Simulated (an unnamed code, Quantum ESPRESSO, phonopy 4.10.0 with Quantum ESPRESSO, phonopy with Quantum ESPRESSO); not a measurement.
# AgI (P4/nmm): what a setting does to phonons from forces

Wanted: convergence of finite-displacement phonons of AgI (P4/nmm).

Method: DFT LDA, plane waves, GBRV ultrasoft pseudopotentials (first level), in Quantum ESPRESSO 7.5.

### Step 1. The structure

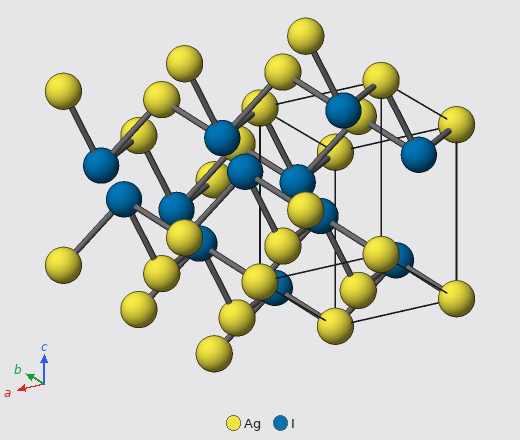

The cell as given, from a free direction (silver yellow, iodine blue). 2×2×1 cells are drawn. Some periodic images of atoms are drawn too.

Coordinates:

```cif
data_structure
_symmetry_space_group_name_H-M 'P4/nmm:1'
_symmetry_Int_Tables_number 129
_cell_length_a 4.5800
_cell_length_b 4.5800
_cell_length_c 6.0000
_cell_angle_alpha 90.000
_cell_angle_beta 90.000
_cell_angle_gamma 90.000
_cell_volume 125.86
loop_
_atom_site_label
_atom_site_type_symbol
_atom_site_symmetry_multiplicity
_atom_site_Wyckoff_symbol
_atom_site_fract_x
_atom_site_fract_y
_atom_site_fract_z
_atom_site_occupancy
Ag1 Ag 2 a 0.00000 0.00000 0.00000 1
I1 I 2 c 0.50000 0.00000 0.30000 1
```

### Step 2. A first look

A cheap run with smearing and empty bands tells whether the crystal has a gap, which sets the smearing width and the k meshes later on.

This step: DFT LDA, scalar-relativistic, plane waves, PAW; PAW set soft_1 (unnamed code).

The input, input.yaml:

```yaml
crystal:
  lattice:
    - [4.58, 0.0, 0.0]
    - [0.0, 4.58, 0.0]
    - [0.0, 0.0, 6.0]
  atoms:
    - { symbol: Ag, position: [0.0, 0.0, 0.0] }
    - { symbol: Ag, position: [0.5, 0.5, 0.0] }
    - { symbol: I, position: [0.5, 0.0, 0.3] }
    - { symbol: I, position: [0.0, 0.5, 0.7] }
kpoints:
  mp_grid: { grid: [4, 4, 4] }
hamiltonian:
  xc: lda
  pseudopotentials: { kind: paw, paw: { folder: soft_1 }, xc_functional: pbe }
scf:
  occupations: { method: gaussian, width: 0.1 }
output:
  forces: true
  stress: true
  eigenvalues: true
```

Run with:

```
> dft run input.yaml --threads 4 --pin off --max-ram 9216MiB --backend cpu --events-out ev --progress --plain --runs-dir out
```

Numbers of over 12 decimals in the logs are rounded to 6 here.

What it wrote:

```text
Engine: dft, aarch64-unknown-linux-gnu
Pseudopotentials: kind: paw
Pseudopotential: Ag, paw, valence charge 19, recommended cutoff 420 eV (normal), soft_1/Ag.paw
Pseudopotential: I, paw, valence charge 17, recommended cutoff 420 eV (normal), soft_1/I.paw
Functional definition: SPW92
  exchange = slater_x
  correlation = pw_c
Crystal: 4 atoms, lattice volume = 125.858 Å³
Basis set: ecut = 420 eV, 2469 PW (Γ)
Bands: 44, of which v1, the nominal top of the filled ones, is band 36 counted from 1 (35 counted from 0)
Symmetry: 16 space group operations
Space group: P4/nmm (ITA 129), of the structure as read, at distance tolerance 5.0e-5 Å
k-points: 18 of 64
Non-local potential: Ag, projectors of the file, l = 0: 3, l = 1: 2, l = 2: 2, l = 3: 1
Non-local potential: I, projectors of the file, l = 0: 2, l = 1: 2, l = 2: 2, l = 3: 1
[...]
Σ components = -29628.685780   (vs F -29628.685780, Δ=0.00e0)
--- Forces (eV/Å), atoms counted from 1 ---
  atom   1  Ag     0.00000000     0.00000000     0.00000000
  atom   2  Ag     0.00000000     0.00000000     0.00000000
  atom   3  I     -0.00000000     0.00000000    -0.67591977
  atom   4  I     -0.00000000     0.00000000     0.67591977
  max |Σ_I F_I| component: 2.17e-19 eV/Å
--- Stress (GPa, compression-positive) ---
       -4.216283       0.000000       0.000000
        0.000000      -4.216283       0.000000
        0.000000       0.000000      -3.535718
  P = ⅓ Tr σ = -3.9894 GPa (-39.894 kbar)
--- Band table (eV; the first three rows and the last of 18) ---
  k-point 0: bands = [... 32 lower, 5.6203, 6.7368, 7.5194, 7.5194, 8.5849, 10.7361, 11.4891, 12.6914, ... 2 higher]
  k-point 1: bands = [... 32 lower, 5.8314, 6.4950, 7.2247, 7.2247, 9.4299, 10.9028, 11.6008, 12.7990, ... 2 higher]
  k-point 2: bands = [... 32 lower, 6.2025, 6.3754, 6.7787, 6.7787, 10.6394, 11.2140, 11.3375, 12.0451, ... 2 higher]
  k-point 17: bands = [... 32 lower, 5.1727, 5.1727, 5.8780, 5.8780, 11.9315, 11.9315, 12.5082, 12.5082, ... 2 higher]
[key lines of the parts left out:]
SCF converged after 8 iterations
Free energy (F): -29628.685780 eV
Fermi energy:    8.055343 eV
```

Elapsed: 1.9 s, on 4 threads of Arm Neoverse V2, shared host; peak memory 0.43 GiB; 5.4 s of CPU time.

Numbers from this step:

```
pressure          : -3.989 GPa
gap on the k-mesh : 1.065 eV
volume per atom   : 31.46 Å³
```

A gap of 1.1 eV opens on this mesh, so the crystal is taken as an insulator; the start stands at -4.0 GPa.

### Step 3. The level's own cell, Quantum ESPRESSO LDA

A level has its own equilibrium cell, which is sought here. Plane waves with GBRV ultrasoft potentials: the basis doesn't move with the atoms and converges with the cutoff.

This step: DFT LDA, plane waves, GBRV ultrasoft pseudopotentials (Quantum ESPRESSO 7.5).

The input, relax.py:

```python
import os
import numpy as np
from ase.io import read, write
from ase.calculators.espresso import Espresso, EspressoProfile
from ase.constraints import FixSymmetry
from ase.optimize import BFGS
from ase.filters import FrechetCellFilter

def calculator(label):
    return Espresso(profile=EspressoProfile(command='mpirun -n 4 pw.x -nk 4', pseudo_dir=os.path.abspath('pseudo')), directory=label,
                    pseudopotentials={'Ag': 'Ag.upf', 'I': 'I.upf'}, kpts=(6, 6, 4),
                    input_data=dict(ecutwfc=54.0, ecutrho=324.0, occupations='smearing', smearing='gaussian', degauss=0.002, conv_thr=1e-10,
                                    mixing_beta=0.7, electron_maxstep=200, tprnfor=True, tstress=True))

atoms = read('POSCAR')
atoms.set_constraint(FixSymmetry(atoms, symprec=1e-3))
atoms.calc = calculator('relax')
opt = BFGS(FrechetCellFilter(atoms), trajectory='relax.traj')
if not opt.run(fmax=0.002, steps=80):
    raise RuntimeError('relaxation not converged')
print('cell', atoms.cell.cellpar().round(4), 'volume per atom', round(atoms.get_volume() / len(atoms), 4))
```

The input, POSCAR:

```
Ag I 
 1.0000000000000000
     4.5800000000000001    0.0000000000000000    0.0000000000000000
     0.0000000000000000    4.5800000000000001    0.0000000000000000
     0.0000000000000000    0.0000000000000000    6.0000000000000000
 Ag  I  
   2   2
Direct
  0.0000000000000000  0.0000000000000000  0.0000000000000000
  0.5000000000000000  0.5000000000000000  0.0000000000000000
  0.5000000000000000  0.0000000000000000  0.2999999999999999
  0.0000000000000000  0.5000000000000000  0.6999999999999998
```

Run with:

```
> python relax.py
```

What it wrote:

```text

```

The run was cut off at its time limit.

No relaxed cell came of it, so the runs below take the starting cell.

### Step 4. Atoms to rest in the given cell, Quantum ESPRESSO LDA

The cell is kept, and the atoms are brought to rest at this level, so that the force constants belong to its own geometry. 

The input, relax.py:

```python
import os
import numpy as np
from ase.io import read, write
from ase.calculators.espresso import Espresso, EspressoProfile
from ase.constraints import FixSymmetry
from ase.optimize import BFGS

def calculator(label):
    return Espresso(profile=EspressoProfile(command='mpirun -n 4 pw.x -nk 4', pseudo_dir=os.path.abspath('pseudo')), directory=label,
                    pseudopotentials={'Ag': 'Ag.upf', 'I': 'I.upf'}, kpts=(6, 6, 4),
                    input_data=dict(ecutwfc=40.0, ecutrho=240.0, occupations='smearing', smearing='gaussian', degauss=0.002, conv_thr=1e-10,
                                    mixing_beta=0.7, electron_maxstep=200, tprnfor=True, tstress=False))

atoms = read('POSCAR')
atoms.set_constraint(FixSymmetry(atoms, symprec=1e-3))
atoms.calc = calculator('relax')
opt = BFGS(atoms, trajectory='relax.traj')
if not opt.run(fmax=0.002, steps=80):
    raise RuntimeError('relaxation not converged')
print('cell', atoms.cell.cellpar().round(4), 'volume per atom', round(atoms.get_volume() / len(atoms), 4))
```

POSCAR is that of step 3.

Run with:

```
> python relax.py
```

What it wrote:

```text
[clock times left out]
Step          Energy          fmax
BFGS:    0    -9807.431482        0.667799
BFGS:    1    -9807.443790        0.620025
BFGS:    2    -9807.515477        0.058854
BFGS:    3    -9807.516134        0.004481
BFGS:    4    -9807.516117        0.000016
cell [ 4.58  4.58  6.   90.   90.   90.  ] volume per atom 31.4646
```

The steps of the relaxation:

```
step  energy less that of the first step (eV)  largest force (eV/Å)
   1                                   0.0000                0.6678
   2                                  -0.0123                0.6200
   3                                  -0.0840                0.0589
   4                                  -0.0847                0.0045
   5                                  -0.0846                0.0000
```

The atoms that moved most (Å):

```csv
atom,dx,dy,dz,length
I4,0.000,0.000,0.123,0.123
I3,0.000,0.000,-0.123,0.123
```

Final coordinates:

```xyz
4
Lattice="4.5800 0.0000 0.0000 0.0000 4.5800 0.0000 0.0000 0.0000 6.0000" Properties=species:S:1:pos:R:3 pbc="T T T"
Ag    0.0000    0.0000    0.0000
Ag    2.2900    2.2900    0.0000
I     2.2900    0.0000    1.6766
I     0.0000    2.2900    4.3234
```

The free energy falls by 21.2 meV an atom, and the optimiser's largest gradient ends at 1.6e-5 eV/Å.

### Step 5. Displaced cells, shift 0.001 Å

At the zone centre all cells move alike, so single atoms of the unit cell are moved, by 0.001 Å along the few directions that symmetry leaves unlike.

The input, forces.py:

```python
import os
import numpy as np
from ase.io import read, write
from ase.calculators.espresso import Espresso, EspressoProfile
from glob import glob

def calculator(label):
    return Espresso(profile=EspressoProfile(command='mpirun -n 4 pw.x -nk 4', pseudo_dir=os.path.abspath('pseudo')), directory=label,
                    pseudopotentials={'Ag': 'Ag.upf', 'I': 'I.upf'}, kpts=(6, 6, 4),
                    input_data=dict(ecutwfc=40.0, ecutrho=240.0, occupations='smearing', smearing='gaussian', degauss=0.002, conv_thr=1e-10,
                                    mixing_beta=0.7, electron_maxstep=200, tprnfor=True, tstress=False))

forces = []
for name in sorted(glob('POSCAR-*')):
    atoms = read(name, format='vasp')
    atoms.calc = calculator(name.replace('POSCAR', 'disp'))
    forces.append(atoms.get_forces())
    print(name, 'energy', round(atoms.get_potential_energy(), 6), 'eV  largest force', round(float(abs(forces[-1]).max()), 5), 'eV/A', flush=True)
np.save('forces.npy', np.array(forces))
```

Changes to POSCAR since step 4:

```diff
@@ -10,3 +10,3 @@
   0.5000000000000000  0.5000000000000000  0.0000000000000000
-  0.5000000000000000  0.0000000000000000  0.2999999999999999
-  0.0000000000000000  0.5000000000000000  0.6999999999999998
+  0.5000000000000000  0.0000000000000000  0.2794371000000000
+  0.0000000000000000  0.5000000000000000  0.7205629000000000
```

The input, displace.py:

```python
import phonopy
from phonopy.interface.calculator import read_crystal_structure, write_supercells_with_displacements

cell, info = read_crystal_structure('POSCAR', interface_mode='vasp')
ph = phonopy.Phonopy(cell, supercell_matrix=[1, 1, 1], primitive_matrix='P')
ph.generate_displacements(distance=0.001)
write_supercells_with_displacements('vasp', ph.supercell, ph.supercells_with_displacements)
ph.save('phonopy_disp.yaml')
print(len(ph.supercells_with_displacements), 'displaced supercells of', len(ph.supercell), 'atoms')
```

Run with:

```
> python displace.py
> python forces.py
```

What it wrote:

```text
POSCAR-001 energy -9807.51612 eV  largest force 0.0018 eV/A
POSCAR-002 energy -9807.516117 eV  largest force 0.00186 eV/A
POSCAR-003 energy -9807.516116 eV  largest force 0.00348 eV/A
POSCAR-004 energy -9807.516112 eV  largest force 0.00322 eV/A
```

The largest force components lie between 0.0018 and 0.0035 eV/Å; forces this small want a tight SCF.

### Step 6. Force constants by phonopy, shift 0.001 Å

Forces over shifts give the constants, symmetry fills in the rest, and the drift of the forces is removed so that the acoustic modes vanish at Γ.

The input, phonons.py:

```python
import numpy as np
import phonopy

ph = phonopy.load('phonopy_disp.yaml', produce_fc=False, is_nac=False)
f = np.load('forces.npy')
ph.forces = f - f.mean(axis=1, keepdims=True)
ph.produce_force_constants()
ph.symmetrize_force_constants()
ph.run_qpoints([[0, 0, 0]])
print('THz', np.round(ph.qpoints.frequencies[0], 3))
ph.set_irreps([0, 0, 0], degeneracy_tolerance=0.05)
ph.show_irreps()
```

Run with:

```
> python phonons.py
```

What it wrote:

```text
THz [-1.053 -1.053 -0.     0.     0.     2.135  2.353  2.353  3.285  3.285
  3.29   3.357]

-------------------------------
  Irreducible representations
-------------------------------
q-point: [0. 0. 0.]
Point group: 4/mmm
Point group at q-point: 4/mmm

Original rotation matrices:

     1         2         3         4         5         6
 --------  --------  --------  --------  --------  --------
  1  0  0   0 -1  0  -1  0  0   0  1  0   1  0  0   0 -1  0
  0  1  0   1  0  0   0 -1  0  -1  0  0   0 -1  0  -1  0  0
  0  0  1   0  0  1   0  0  1   0  0  1   0  0 -1   0  0 -1

     7         8         9        10        11        12
 --------  --------  --------  --------  --------  --------
 -1  0  0   0  1  0  -1  0  0   0  1  0   1  0  0   0 -1  0
  0  1  0   1  0  0   0 -1  0  -1  0  0   0  1  0   1  0  0
  0  0 -1   0  0 -1   0  0 -1   0  0 -1   0  0 -1   0  0 -1

    13        14        15        16
 --------  --------  --------  --------
 -1  0  0   0  1  0   1  0  0   0 -1  0
  0  1  0   1  0  0   0 -1  0  -1  0  0
  0  0  1   0  0  1   0  0  1   0  0  1

Transformation matrix:

 1.000  0.000  0.000
 0.000  1.000  0.000
 0.000  0.000  1.000

Rotation matrices after transformation matrix:

     E        C4        C2        C4        C2'      C2''
 --------  --------  --------  --------  --------  --------
  1  0  0   0 -1  0  -1  0  0   0  1  0   1  0  0   0 -1  0
  0  1  0   1  0  0   0 -1  0  -1  0  0   0 -1  0  -1  0  0
  0  0  1   0  0  1   0  0  1   0  0  1   0  0 -1   0  0 -1

    C2'      C2''        i        S4        sgh       S4
 --------  --------  --------  --------  --------  --------
 -1  0  0   0  1  0  -1  0  0   0  1  0   1  0  0   0 -1  0
  0  1  0   1  0  0   0 -1  0  -1  0  0   0  1  0   1  0  0
  0  0 -1   0  0 -1   0  0 -1   0  0 -1   0  0 -1   0  0 -1

    sgv       sgd       sgv       sgd
 --------  --------  --------  --------
 -1  0  0   0  1  0   1  0  0   0 -1  0
  0  1  0   1  0  0   0 -1  0  -1  0  0
  0  0  1   0  0  1   0  0  1   0  0  1

Character table:

  1 (  -1.053): Eg
    ( 2,   0.0) ( 0,   0.0) ( 2, 180.0) ( 0,   0.0) ( 0,   0.0) ( 0,   0.0)
    ( 0,   0.0) ( 0,   0.0) ( 2,   0.0) ( 0,   0.0) ( 2, 180.0) ( 0,   0.0)
    ( 0,   0.0) ( 0,   0.0) ( 0,   0.0) ( 0,   0.0)

  3 (  -0.000): Not found. Try adjusting tolerance value in IRREPS.
    ( 3,   0.0) ( 1,   0.0) ( 1, 180.0) ( 1,   0.0) ( 1, 180.0) ( 1, 180.0)
    ( 1, 180.0) ( 1, 180.0) ( 3, 180.0) ( 1, 180.0) ( 1,   0.0) ( 1, 180.0)
    ( 1,   0.0) ( 1,   0.0) ( 1,   0.0) ( 1,   0.0)

  6 (   2.135): B1g
    ( 1,   0.0) ( 1, 180.0) ( 1,   0.0) ( 1, 180.0) ( 1,   0.0) ( 1, 180.0)
    ( 1,   0.0) ( 1, 180.0) ( 1,   0.0) ( 1, 180.0) ( 1,   0.0) ( 1, 180.0)
    ( 1,   0.0) ( 1, 180.0) ( 1,   0.0) ( 1, 180.0)

  7 (   2.353): Eu
    ( 2,   0.0) ( 0,   0.0) ( 2, 180.0) ( 0,   0.0) ( 0,   0.0) ( 0,   0.0)
    ( 0,   0.0) ( 0,   0.0) ( 2, 180.0) ( 0,   0.0) ( 2,   0.0) ( 0,   0.0)
    ( 0,   0.0) ( 0,   0.0) ( 0,   0.0) ( 0,   0.0)

  9 (   3.285): Not found. Try adjusting tolerance value in IRREPS.
    ( 3,   0.0) ( 1,   0.0) ( 1, 180.0) ( 1,   0.0) ( 1, 180.0) ( 1, 180.0)
    ( 1, 180.0) ( 1, 180.0) ( 1,   0.0) ( 1, 180.0) ( 3, 180.0) ( 1, 180.0)
    ( 1,   0.0) ( 1,   0.0) ( 1,   0.0) ( 1,   0.0)

 12 (   3.357): A1g
    ( 1,   0.0) ( 1,   0.0) ( 1,   0.0) ( 1,   0.0) ( 1,   0.0) ( 1,   0.0)
    ( 1,   0.0) ( 1,   0.0) ( 1,   0.0) ( 1,   0.0) ( 1,   0.0) ( 1,   0.0)
    ( 1,   0.0) ( 1,   0.0) ( 1,   0.0) ( 1,   0.0)
```

Worked out from the results:

- highest optical zone-centre mode (no LO-TO term): 112.0 cm⁻¹
- lowest optical zone-centre mode: -35.14 cm⁻¹

No LO-TO term; unit eigenvectors of the mass-weighted matrix. Modes at Γ, with each element's share of the kinetic energy (negative means imaginary):

```
mode  frequency (cm⁻¹)  Ag %  I %
   1             -35.1    61   39
   2             -35.1    61   39
   3               0.0    46   54
   4               0.0    46   54
   5               0.0    46   54
   6              71.2   100    0
   7              78.5    54   46
   8              78.5    54   46
   9             109.6    39   61
  10             109.6    39   61
  11             109.7    54   46
  12             112.0     0  100
```

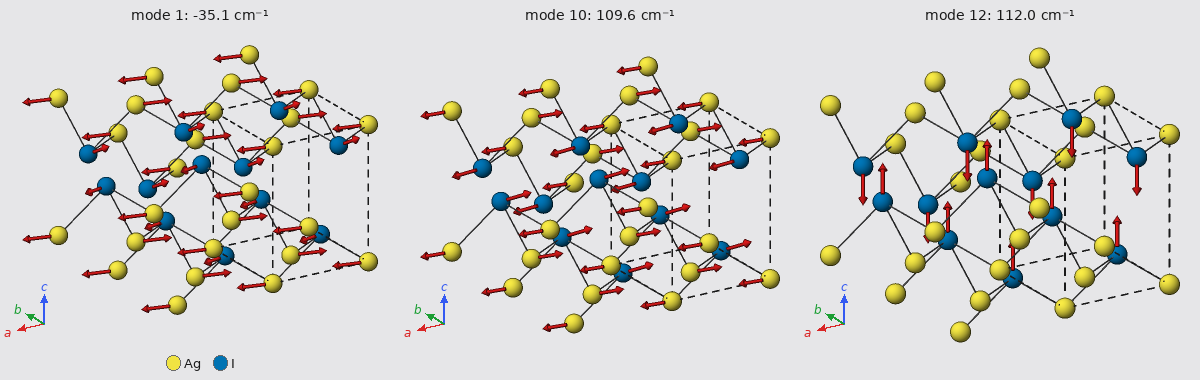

Displacement patterns of modes 1, 10 and 12 at Γ; arrows are exaggerated. 2×2×1 cells are drawn. Some periodic images of atoms are drawn too.

The lowest optical mode at Γ is imaginary, 35i cm⁻¹.

### Step 7. Atoms to rest in the given cell, Quantum ESPRESSO LDA

The cell is kept, and the atoms are brought to rest at this level, so that the force constants belong to its own geometry. 

relax.py is that of step 4.

POSCAR is that of step 5.

Run with:

```
> python relax.py
```

What it wrote:

```text
[clock times left out]
Step          Energy          fmax
BFGS:    0    -9807.516117        0.000016
cell [ 4.58  4.58  6.   90.   90.   90.  ] volume per atom 31.4646
```

Hardware: 4 MPI ranks.

Hardly anything moved in the relaxation; the energy changed by under 0.2 meV an atom.

The free energy falls by 0.0 meV an atom, and the optimiser's largest gradient ends at 1.6e-5 eV/Å.

### Step 8. Displaced cells, shift 0.005 Å

A small shift can drown in the noise of the forces and a large one picks up anharmonic terms, so the shift is scanned.

forces.py is that of step 5.

POSCAR is that of step 7.

Changes to displace.py since step 5:

```diff
@@ -5,3 +5,3 @@
 ph = phonopy.Phonopy(cell, supercell_matrix=[1, 1, 1], primitive_matrix='P')
-ph.generate_displacements(distance=0.001)
+ph.generate_displacements(distance=0.005)
 write_supercells_with_displacements('vasp', ph.supercell, ph.supercells_with_displacements)
```

Run with:

```
> python displace.py
> python forces.py
```

What it wrote:

```text
POSCAR-001 energy -9807.516103 eV  largest force 0.00917 eV/A
POSCAR-002 energy -9807.516106 eV  largest force 0.00906 eV/A
POSCAR-003 energy -9807.516071 eV  largest force 0.0168 eV/A
POSCAR-004 energy -9807.516074 eV  largest force 0.01677 eV/A
```

Hardware: 4 MPI ranks.

The largest force components lie between 0.0091 and 0.017 eV/Å.

### Step 9. Force constants by phonopy, shift 0.005 Å

phonons.py is that of step 6.

Run with:

```
> python phonons.py
```

What it wrote:

```text
THz [-1.085 -1.085 -0.     0.     0.     2.125  2.345  2.345  3.277  3.277
  3.295  3.36 ]

-------------------------------
  Irreducible representations
-------------------------------
q-point: [0. 0. 0.]
Point group: 4/mmm
Point group at q-point: 4/mmm

Original rotation matrices:

     1         2         3         4         5         6
 --------  --------  --------  --------  --------  --------
  1  0  0   0 -1  0  -1  0  0   0  1  0   1  0  0   0 -1  0
  0  1  0   1  0  0   0 -1  0  -1  0  0   0 -1  0  -1  0  0
  0  0  1   0  0  1   0  0  1   0  0  1   0  0 -1   0  0 -1

     7         8         9        10        11        12
 --------  --------  --------  --------  --------  --------
[...]
13        14        15        16
 --------  --------  --------  --------
 -1  0  0   0  1  0   1  0  0   0 -1  0
  0  1  0   1  0  0   0 -1  0  -1  0  0
  0  0  1   0  0  1   0  0  1   0  0  1

Transformation matrix:

 1.000  0.000  0.000
 0.000  1.000  0.000
 0.000  0.000  1.000

Rotation matrices after transformation matrix:

     E        C4        C2        C4        C2'      C2''
[...]
0  1  0   1  0  0   0 -1  0  -1  0  0   0  1  0   1  0  0
  0  0 -1   0  0 -1   0  0 -1   0  0 -1   0  0 -1   0  0 -1

    sgv       sgd       sgv       sgd
 --------  --------  --------  --------
 -1  0  0   0  1  0   1  0  0   0 -1  0
  0  1  0   1  0  0   0 -1  0  -1  0  0
  0  0  1   0  0  1   0  0  1   0  0  1

Character table:

  1 (  -1.085): Eg
    ( 2,   0.0) ( 0,   0.0) ( 2, 180.0) ( 0,   0.0) ( 0,   0.0) ( 0,   0.0)
    ( 0,   0.0) ( 0,   0.0) ( 2,   0.0) ( 0,   0.0) ( 2, 180.0) ( 0,   0.0)
    ( 0,   0.0) ( 0,   0.0) ( 0,   0.0) ( 0,   0.0)

  3 (  -0.000): Not found. Try adjusting tolerance value in IRREPS.
    ( 3,   0.0) ( 1,   0.0) ( 1, 180.0) ( 1,   0.0) ( 1, 180.0) ( 1, 180.0)
[...]
( 1,   0.0) ( 1,   0.0) ( 1,   0.0) ( 1,   0.0)

  6 (   2.125): B1g
[...]
( 1,   0.0) ( 1, 180.0) ( 1,   0.0) ( 1, 180.0)

  7 (   2.345): Eu
[...]
( 0,   0.0) ( 0,   0.0) ( 0,   0.0) ( 0,   0.0)

  9 (   3.277): Not found. Try adjusting tolerance value in IRREPS.
[...]
( 1,   0.0) ( 1,   0.0) ( 1,   0.0) ( 1,   0.0)

 12 (   3.360): A1g
    ( 1,   0.0) ( 1,   0.0) ( 1,   0.0) ( 1,   0.0) ( 1,   0.0) ( 1,   0.0)
    ( 1,   0.0) ( 1,   0.0) ( 1,   0.0) ( 1,   0.0) ( 1,   0.0) ( 1,   0.0)
    ( 1,   0.0) ( 1,   0.0) ( 1,   0.0) ( 1,   0.0)
```

The highest optical mode goes from 112.0 cm⁻¹ in the first run to 112.1 cm⁻¹ in the same cell.

(Part 1 of 3 ends here.)

[Host names and launcher messages were left out of these logs when they were recorded.]

[Logs are printed without paths, hosts, clocks, repeated set-up lines and the standing remarks that a program may print on its own settings, such as how far it seeks lower states.]

[Hosts, paths, dates, database ids (printed as entryN), source tags and the programs' standing remarks are cut or masked in the printed files.]
